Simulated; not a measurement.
# SrCl₂: phonon dispersion

SrCl₂ (space group Fm3̄m, No. 225), with a = 7.039 Å. The plot shows phonons computed with PBE by linear response on a 2 × 2 × 2 mesh of wavevectors (a plane-wave cutoff of 925 eV and 6 × 6 × 6 k-points). The density of states beside it is slightly smoothed.

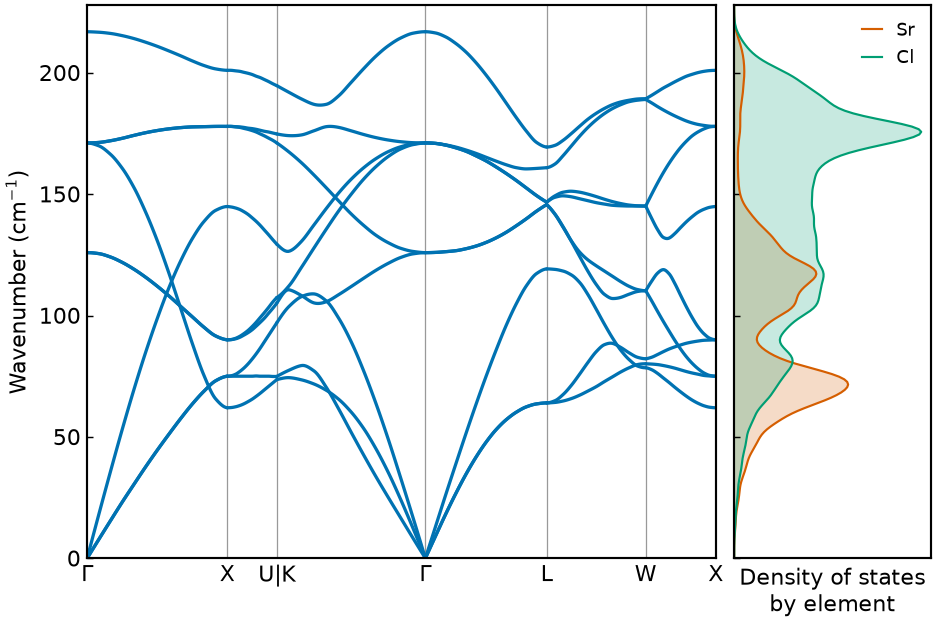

The primitive cell holds three atoms, which makes nine branches: three acoustic ones and six optical ones. On the lines shown the spectrum ends at 217 cm⁻¹, at Γ. In the lowest 30 % of the frequency range Sr has 69 % of the density of states, in the highest quarter Cl has 93 %. Half of the modes lie below 123 cm⁻¹. Close to Γ the long-range electric field of the longitudinal optical vibrations matters: towards X the highest mode starts at 217 cm⁻¹, while without that field no zone-centre mode would lie above 171 cm⁻¹.

Run time: 75 s on 4 threads of Arm Neoverse V1, shared host (DFPT phonons, PBE, SrCl2, 3 atoms, k-mesh 6×6×6, cutoff 925.2 eV, q-mesh 2×2×2).
